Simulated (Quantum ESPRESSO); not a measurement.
# NdZn: a ladder in the form of the Hubbard term, part 2 of 2

Two starts of NdZn are run at each rung of the form of the Hubbard term.

Quantum ESPRESSO 7.5; PBE with U = 4.8 eV on Nd f (atomic projectors); plane waves with SSSP 1.3 efficiency PBE potentials, no spin-orbit coupling (settings of the first rung).

So far, largest spin moment in the atom's sphere (μB): step 2 (rung 1, start ferro +) 3.74; step 3 (rung 1, start antiferro q=(0,1/2,1/2) +-) 3.56; step 4 (rung 2, start ferro +) 3.74; step 5 (rung 2, start antiferro q=(0,1/2,1/2) +-) 3.55.

## Step 6: Rung 3, start ferro +

Level of this step: PBE with U = 4.8 eV on Nd f (ortho-atomic projectors); plane waves with SSSP 1.3 efficiency PBE potentials, no spin-orbit coupling (Quantum ESPRESSO).

Contents of pw.in:

```
&CONTROL
  calculation = 'scf'
  prefix = 'pwscf'
  outdir = './tmp'
  pseudo_dir = './pseudo'
  disk_io = 'nowf'
/
&SYSTEM
  ibrav = 0
  nat = 2
  ntyp = 2
  ecutwfc = 50
  ecutrho = 400
  nbnd = 26
  occupations = 'smearing'
  smearing = 'fd'
  degauss = 0.00367493
  nspin = 2
  starting_magnetization(1) = 0.2143
  starting_magnetization(2) = 0
/
&ELECTRONS
  conv_thr = 4d-09
  electron_maxstep = 150
  mixing_beta = 0.3
  startingwfc = 'atomic'
/
ATOMIC_SPECIES
Nd    144.2420 Nd.paw.z_14.atompaw.wentzcovitch.v1.2.upf
Zn     65.3800 Zn_pbe_v1.uspp.F.UPF
CELL_PARAMETERS bohr
   6.9107284378    0.0000000000    0.0000000000
   0.0000000000    6.9107284378    0.0000000000
   0.0000000000    0.0000000000    6.9107284378
ATOMIC_POSITIONS crystal
Nd      0.0000000000    0.0000000000    0.0000000000
Zn      0.5000000000    0.5000000000    0.5000000000
K_POINTS automatic
8 8 8 0 0 0
HUBBARD {ortho-atomic}
U Nd-4f 4.8000
```

Command:

```console
> OMP_NUM_THREADS=1 mpirun -n 4 pw.x -nk 4 -in pw.in > pw.out
```

Log:

```text
     [... lines left out ...]
Program PWSCF v.7.5 starts
     [... lines left out ...]
     number of atoms/cell      =            2
     [... lines left out ...]
     number of electrons       =        34.00
     number of Kohn-Sham states=           26
     kinetic-energy cutoff     =      50.0000  Ry
     charge density cutoff     =     400.0000  Ry
     scf convergence threshold =      4.0E-09
     [... lines left out ...]
     48 Sym. Ops., with inversion, found
     [... lines left out ...]
     number of k points=    35  Fermi-Dirac smearing, width (Ry)=  0.0037
     [... lines left out ...]
     iteration # 35     ecut=    50.00 Ry     beta= 0.30
     [... lines left out ...]
     Magnetic moment per site  (integrated on atomic sphere of radius R)
     atom   1 (R=0.357)  charge= 11.8487  magn=  3.7357
     atom   2 (R=0.357)  charge= 19.5153  magn=  0.0553
     [... lines left out ...]
     Tr[ns(  1)] (up, down, total) =   3.74167  0.01370  3.75536
     [... lines left out ...]
     the Fermi energy is    12.2101 ev
!    total energy              =    -998.90246593 Ry
     estimated scf accuracy    <          2.8E-10 Ry
     smearing contrib. (-TS)   =      -0.00193821 Ry
     [... lines left out ...]
     total magnetization       =     4.05 Bohr mag/cell
     absolute magnetization    =     4.05 Bohr mag/cell
     convergence has been achieved in  35 iterations
```

The job ended after 66 s (4 MPI ranks of Intel Xeon Platinum 8375C at 2.90GHz (Ice Lake), shared host; peak memory 0.94 GiB).

Read from the output:

- magnetization: 4.047 μB
- final state: ferromagnetic
- largest moment: 3.736 μB

## Step 7: Rung 3, start antiferro q=(0,1/2,1/2) +-

Contents of pw.in:

```
&CONTROL
  calculation = 'scf'
  prefix = 'pwscf'
  outdir = './tmp'
  pseudo_dir = './pseudo'
  disk_io = 'nowf'
/
&SYSTEM
  ibrav = 0
  nat = 4
  ntyp = 3
  ecutwfc = 50
  ecutrho = 400
  nbnd = 44
  occupations = 'smearing'
  smearing = 'fd'
  degauss = 0.00367493
  nspin = 2
  starting_magnetization(1) = 0.2143
  starting_magnetization(2) = -0.2143
  starting_magnetization(3) = 0
/
&ELECTRONS
  conv_thr = 8d-09
  electron_maxstep = 150
  mixing_beta = 0.3
  startingwfc = 'atomic'
/
ATOMIC_SPECIES
Nd1   144.2420 Nd.paw.z_14.atompaw.wentzcovitch.v1.2.upf
Nd2   144.2420 Nd.paw.z_14.atompaw.wentzcovitch.v1.2.upf
Zn     65.3800 Zn_pbe_v1.uspp.F.UPF
CELL_PARAMETERS bohr
   6.9107284378    0.0000000000    0.0000000000
   0.0000000000   13.8214568755    0.0000000000
   0.0000000000    6.9107284378    6.9107284378
ATOMIC_POSITIONS crystal
Nd1     0.0000000000    0.0000000000    0.0000000000
Nd2     0.0000000000    0.5000000000    0.0000000000
Zn      0.5000000000    0.0000000000    0.5000000000
Zn      0.5000000000    0.5000000000    0.5000000000
K_POINTS automatic
8 4 8 0 0 0
HUBBARD {ortho-atomic}
U Nd1-4f 4.8000
U Nd2-4f 4.8000
```

Log:

```text
     [... lines left out ...]
Program PWSCF v.7.5 starts
     [... lines left out ...]
     number of atoms/cell      =            4
     [... lines left out ...]
     number of electrons       =        68.00
     number of Kohn-Sham states=           44
     kinetic-energy cutoff     =      50.0000  Ry
     charge density cutoff     =     400.0000  Ry
     scf convergence threshold =      8.0E-09
     [... lines left out ...]
     16 Sym. Ops., with inversion, found
     [... lines left out ...]
     number of k points=    45  Fermi-Dirac smearing, width (Ry)=  0.0037
     [... lines left out ...]
     iteration # 86     ecut=    50.00 Ry     beta= 0.30
     [... lines left out ...]
     Magnetic moment per site  (integrated on atomic sphere of radius R)
     atom   1 (R=0.357)  charge= 11.7846  magn=  3.5981
     atom   2 (R=0.357)  charge= 11.7663  magn= -3.5558
     atom   3 (R=0.357)  charge= 19.5221  magn=  0.0029
     atom   4 (R=0.357)  charge= 19.5221  magn=  0.0029
     [... lines left out ...]
     Tr[ns(  1)] (up, down, total) =   3.55924  0.01753  3.57677
     [... lines left out ...]
     Tr[ns(  2)] (up, down, total) =   0.01842  3.50434  3.52277
     [... lines left out ...]
     the Fermi energy is    12.3200 ev
!    total energy              =   -1997.73497581 Ry
     estimated scf accuracy    <          4.4E-09 Ry
     smearing contrib. (-TS)   =      -0.00457989 Ry
     [... lines left out ...]
     total magnetization       =     0.05 Bohr mag/cell
     absolute magnetization    =     7.77 Bohr mag/cell
     convergence has been achieved in  86 iterations
```

Wall time 12 min (4 MPI ranks); peak memory 1.6 GiB.

This step gave:

```yaml
magnetization: 0.049 μB
final_state: antiferromagnetic
largest_moment: 3.598 μB
```

## Step 8: Rung 4, start ferro +

Contents of pw.in:

```
&CONTROL
  calculation = 'scf'
  prefix = 'pwscf'
  outdir = './tmp'
  pseudo_dir = './pseudo'
  disk_io = 'nowf'
/
&SYSTEM
  ibrav = 0
  nat = 2
  ntyp = 2
  ecutwfc = 50
  ecutrho = 400
  nbnd = 26
  occupations = 'smearing'
  smearing = 'fd'
  degauss = 0.00367493
  nspin = 2
  starting_magnetization(1) = 0.2143
  starting_magnetization(2) = 0
/
&ELECTRONS
  conv_thr = 4d-09
  electron_maxstep = 150
  mixing_beta = 0.3
  startingwfc = 'atomic'
/
ATOMIC_SPECIES
Nd    144.2420 Nd.paw.z_14.atompaw.wentzcovitch.v1.2.upf
Zn     65.3800 Zn_pbe_v1.uspp.F.UPF
CELL_PARAMETERS bohr
   6.9107284378    0.0000000000    0.0000000000
   0.0000000000    6.9107284378    0.0000000000
   0.0000000000    0.0000000000    6.9107284378
ATOMIC_POSITIONS crystal
Nd      0.0000000000    0.0000000000    0.0000000000
Zn      0.5000000000    0.5000000000    0.5000000000
K_POINTS automatic
8 8 8 0 0 0
HUBBARD {atomic}
U Nd-4f 5.5000
J0 Nd-4f 0.7000
```

Log:

```text
     [... lines left out ...]
Program PWSCF v.7.5 starts
     [... lines left out ...]
     number of atoms/cell      =            2
     [... lines left out ...]
     number of electrons       =        34.00
     number of Kohn-Sham states=           26
     kinetic-energy cutoff     =      50.0000  Ry
     charge density cutoff     =     400.0000  Ry
     scf convergence threshold =      4.0E-09
     [... lines left out ...]
     48 Sym. Ops., with inversion, found
     [... lines left out ...]
     number of k points=    35  Fermi-Dirac smearing, width (Ry)=  0.0037
     [... lines left out ...]
     iteration # 31     ecut=    50.00 Ry     beta= 0.30
     [... lines left out ...]
     Magnetic moment per site  (integrated on atomic sphere of radius R)
     atom   1 (R=0.357)  charge= 11.8501  magn=  3.7401
     atom   2 (R=0.357)  charge= 19.5157  magn=  0.0569
     [... lines left out ...]
     Tr[ns(  1)] (up, down, total) =   3.75931  0.01543  3.77474
     [... lines left out ...]
     the Fermi energy is    12.2117 ev
!    total energy              =    -998.90330827 Ry
     estimated scf accuracy    <          8.9E-10 Ry
     smearing contrib. (-TS)   =      -0.00187801 Ry
     [... lines left out ...]
     total magnetization       =     4.05 Bohr mag/cell
     absolute magnetization    =     4.06 Bohr mag/cell
     convergence has been achieved in  31 iterations
```

Elapsed: 58 s, on 4 MPI ranks; peak memory 0.93 GiB; 3.8 min of CPU time.

Read from the output:

```
magnetization  : 4.054 μB
final state    : ferromagnetic
largest moment : 3.740 μB
```

## Step 9: Rung 4, start antiferro q=(0,1/2,1/2) +-

Contents of pw.in:

```
&CONTROL
  calculation = 'scf'
  prefix = 'pwscf'
  outdir = './tmp'
  pseudo_dir = './pseudo'
  disk_io = 'nowf'
/
&SYSTEM
  ibrav = 0
  nat = 4
  ntyp = 3
  ecutwfc = 50
  ecutrho = 400
  nbnd = 44
  occupations = 'smearing'
  smearing = 'fd'
  degauss = 0.00367493
  nspin = 2
  starting_magnetization(1) = 0.2143
  starting_magnetization(2) = -0.2143
  starting_magnetization(3) = 0
/
&ELECTRONS
  conv_thr = 8d-09
  electron_maxstep = 150
  mixing_beta = 0.3
  startingwfc = 'atomic'
/
ATOMIC_SPECIES
Nd1   144.2420 Nd.paw.z_14.atompaw.wentzcovitch.v1.2.upf
Nd2   144.2420 Nd.paw.z_14.atompaw.wentzcovitch.v1.2.upf
Zn     65.3800 Zn_pbe_v1.uspp.F.UPF
CELL_PARAMETERS bohr
   6.9107284378    0.0000000000    0.0000000000
   0.0000000000   13.8214568755    0.0000000000
   0.0000000000    6.9107284378    6.9107284378
ATOMIC_POSITIONS crystal
Nd1     0.0000000000    0.0000000000    0.0000000000
Nd2     0.0000000000    0.5000000000    0.0000000000
Zn      0.5000000000    0.0000000000    0.5000000000
Zn      0.5000000000    0.5000000000    0.5000000000
K_POINTS automatic
8 4 8 0 0 0
HUBBARD {atomic}
U Nd1-4f 5.5000
J0 Nd1-4f 0.7000
U Nd2-4f 5.5000
J0 Nd2-4f 0.7000
```

Log:

```text
     [... lines left out ...]
Program PWSCF v.7.5 starts
     [... lines left out ...]
     number of atoms/cell      =            4
     [... lines left out ...]
     number of electrons       =        68.00
     number of Kohn-Sham states=           44
     kinetic-energy cutoff     =      50.0000  Ry
     charge density cutoff     =     400.0000  Ry
     scf convergence threshold =      8.0E-09
     [... lines left out ...]
     16 Sym. Ops., with inversion, found
     [... lines left out ...]
     number of k points=    45  Fermi-Dirac smearing, width (Ry)=  0.0037
     [... lines left out ...]
     iteration # 42     ecut=    50.00 Ry     beta= 0.30
     [... lines left out ...]
     Magnetic moment per site  (integrated on atomic sphere of radius R)
     atom   1 (R=0.357)  charge= 11.8438  magn=  3.7308
     atom   2 (R=0.357)  charge= 11.8438  magn= -3.7307
     atom   3 (R=0.357)  charge= 19.5208  magn=  0.0000
     atom   4 (R=0.357)  charge= 19.5208  magn=  0.0000
     [... lines left out ...]
     Tr[ns(  1)] (up, down, total) =   3.75082  0.01683  3.76765
     [... lines left out ...]
     Tr[ns(  2)] (up, down, total) =   0.01683  3.75074  3.76757
     [... lines left out ...]
     the Fermi energy is    12.2436 ev
!    total energy              =   -1997.80796370 Ry
     estimated scf accuracy    <          1.9E-09 Ry
     smearing contrib. (-TS)   =      -0.00314583 Ry
     [... lines left out ...]
     total magnetization       =     0.00 Bohr mag/cell
     absolute magnetization    =     8.08 Bohr mag/cell
     convergence has been achieved in  42 iterations
```

It took 6.1 min on 4 MPI ranks; peak memory 1.6 GiB; 24 min of CPU time.

Read from the output:

| Property | Result |
| --- | --- |
| magnetization | 0 μB |
| final state | antiferromagnetic |
| largest moment | 3.731 μB |

## Step 10: Rung 5, start ferro +

Contents of pw.in:

```
&CONTROL
  calculation = 'scf'
  prefix = 'pwscf'
  outdir = './tmp'
  pseudo_dir = './pseudo'
  disk_io = 'nowf'
/
&SYSTEM
  ibrav = 0
  nat = 2
  ntyp = 2
  ecutwfc = 50
  ecutrho = 400
  nbnd = 26
  occupations = 'smearing'
  smearing = 'fd'
  degauss = 0.00367493
  nspin = 2
  starting_magnetization(1) = 0.2143
  starting_magnetization(2) = 0
/
&ELECTRONS
  conv_thr = 4d-09
  electron_maxstep = 150
  mixing_beta = 0.3
  startingwfc = 'atomic'
/
ATOMIC_SPECIES
Nd    144.2420 Nd.paw.z_14.atompaw.wentzcovitch.v1.2.upf
Zn     65.3800 Zn_pbe_v1.uspp.F.UPF
CELL_PARAMETERS bohr
   6.9107284378    0.0000000000    0.0000000000
   0.0000000000    6.9107284378    0.0000000000
   0.0000000000    0.0000000000    6.9107284378
ATOMIC_POSITIONS crystal
Nd      0.0000000000    0.0000000000    0.0000000000
Zn      0.5000000000    0.5000000000    0.5000000000
K_POINTS automatic
8 8 8 0 0 0
HUBBARD {atomic}
U Nd-4f 5.5000
J Nd-4f 0.7000
```

Log:

```text
     [... lines left out ...]
Program PWSCF v.7.5 starts
     [... lines left out ...]
     number of atoms/cell      =            2
     [... lines left out ...]
     number of electrons       =        34.00
     number of Kohn-Sham states=           26
     kinetic-energy cutoff     =      50.0000  Ry
     charge density cutoff     =     400.0000  Ry
     scf convergence threshold =      4.0E-09
     [... lines left out ...]
     48 Sym. Ops., with inversion, found
     [... lines left out ...]
     number of k points=    35  Fermi-Dirac smearing, width (Ry)=  0.0037
     [... lines left out ...]
     iteration # 22     ecut=    50.00 Ry     beta= 0.30
     [... lines left out ...]
     Magnetic moment per site  (integrated on atomic sphere of radius R)
     atom   1 (R=0.357)  charge= 11.8586  magn=  3.7553
     atom   2 (R=0.357)  charge= 19.5141  magn=  0.0521
     [... lines left out ...]
     Tr[ns(  1)] (up, down, total) =   3.77991  0.01669  3.79660
     [... lines left out ...]
     the Fermi energy is    12.2057 ev
!    total energy              =    -998.93569552 Ry
     estimated scf accuracy    <          4.1E-10 Ry
     smearing contrib. (-TS)   =      -0.00166678 Ry
     [... lines left out ...]
     total magnetization       =     4.06 Bohr mag/cell
     absolute magnetization    =     4.06 Bohr mag/cell
     convergence has been achieved in  22 iterations
```

Elapsed: 41 s, on 4 MPI ranks; peak memory 0.93 GiB.

Numbers from this step:

```yaml
magnetization: 4.057 μB
final_state: ferromagnetic
largest_moment: 3.755 μB
```

## Step 11: Rung 5, start antiferro q=(0,1/2,1/2) +-

Contents of pw.in:

```
&CONTROL
  calculation = 'scf'
  prefix = 'pwscf'
  outdir = './tmp'
  pseudo_dir = './pseudo'
  disk_io = 'nowf'
/
&SYSTEM
  ibrav = 0
  nat = 4
  ntyp = 3
  ecutwfc = 50
  ecutrho = 400
  nbnd = 44
  occupations = 'smearing'
  smearing = 'fd'
  degauss = 0.00367493
  nspin = 2
  starting_magnetization(1) = 0.2143
  starting_magnetization(2) = -0.2143
  starting_magnetization(3) = 0
/
&ELECTRONS
  conv_thr = 8d-09
  electron_maxstep = 150
  mixing_beta = 0.3
  startingwfc = 'atomic'
/
ATOMIC_SPECIES
Nd1   144.2420 Nd.paw.z_14.atompaw.wentzcovitch.v1.2.upf
Nd2   144.2420 Nd.paw.z_14.atompaw.wentzcovitch.v1.2.upf
Zn     65.3800 Zn_pbe_v1.uspp.F.UPF
CELL_PARAMETERS bohr
   6.9107284378    0.0000000000    0.0000000000
   0.0000000000   13.8214568755    0.0000000000
   0.0000000000    6.9107284378    6.9107284378
ATOMIC_POSITIONS crystal
Nd1     0.0000000000    0.0000000000    0.0000000000
Nd2     0.0000000000    0.5000000000    0.0000000000
Zn      0.5000000000    0.0000000000    0.5000000000
Zn      0.5000000000    0.5000000000    0.5000000000
K_POINTS automatic
8 4 8 0 0 0
HUBBARD {atomic}
U Nd1-4f 5.5000
J Nd1-4f 0.7000
U Nd2-4f 5.5000
J Nd2-4f 0.7000
```

Log:

```text
     [... lines left out ...]
Program PWSCF v.7.5 starts
     [... lines left out ...]
     number of atoms/cell      =            4
     [... lines left out ...]
     number of electrons       =        68.00
     number of Kohn-Sham states=           44
     kinetic-energy cutoff     =      50.0000  Ry
     charge density cutoff     =     400.0000  Ry
     scf convergence threshold =      8.0E-09
     [... lines left out ...]
     16 Sym. Ops., with inversion, found
     [... lines left out ...]
     number of k points=    45  Fermi-Dirac smearing, width (Ry)=  0.0037
     [... lines left out ...]
     iteration #121     ecut=    50.00 Ry     beta= 0.30
     [... lines left out ...]
[key lines of the parts left out:]
total energy              =   -1997.73286809 Ry
total magnetization       =    -0.26 Bohr mag/cell
```

Run time: 21 min. Hardware: 4 MPI ranks; peak memory 1.6 GiB.

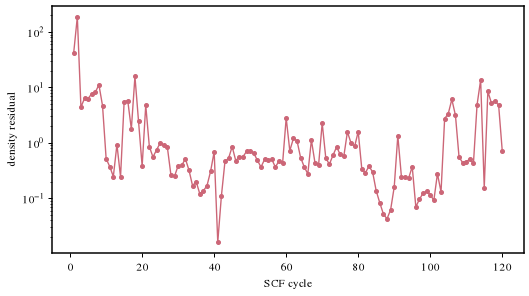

Residual by cycle in this run.

The run was cut off at its time limit.

After 120 cycles the residual stands at 0.72.

## Step 12: Side by side

Ladder, by row:

```tsv
rung	U	state from the first start	state from the second start	second less first (meV a seeded atom)	moment, first (μB)	moment, second (μB)	CPU time (s)
1	Nd f U 4.8 Dudarev atomic	ferromagnetic	antiferromagnetic	473.8	3.74	3.556	1910
2	Nd f U 4.8 Dudarev norm-atomic	ferromagnetic	antiferromagnetic	474.7	3.739	3.555	1783
3	Nd f U 4.8 Dudarev ortho-atomic	ferromagnetic	antiferromagnetic	475.9	3.736	3.598	3089
4	Nd f U 5.5 J 0.7 with J0 atomic	ferromagnetic	antiferromagnetic	-9.165	3.74	3.731	1689
```

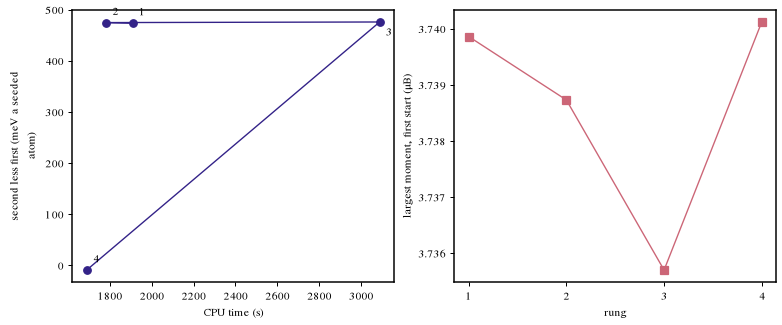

Result against cost, rungs numbered as in the table, and the moment by rung.

## Step 13: What came out

```
range of the largest moment, first start : 3.74 to 3.74 μB; second start 3.55 to 3.73 μB
range of CPU time                        : 28 min to 51 min
range of the energy difference           : -9.16 to 476 meV a seeded atom
```

Under a U these runs seem to end in unlike orbital states: the fillings of their corrected shells differ, or their energies lie too far apart for exchange alone. The differences are then no exchange energies, and the ranking says little of the magnetic order. Seeding all runs from one set of occupation matrices is the usual remedy. Open 4f shells have many stationary orbital fillings, so the state need not be the lowest, and spin-only moments miss the orbital part.

[Logs and program files are shortened in this print: banners, set-up blocks, solver, clock and traceback lines can be left out without a mark of their own.]

[Logs are printed without paths, hosts, clocks, repeated set-up lines and the standing remarks that a program may print on its own settings, such as how far it seeks lower states.]

[Hosts, paths, dates, database ids (printed as entryN), source tags and the programs' standing remarks are cut or masked in the printed files.]

[Where a cell is said to come from a database of computed structures, the database is the Materials Project.]
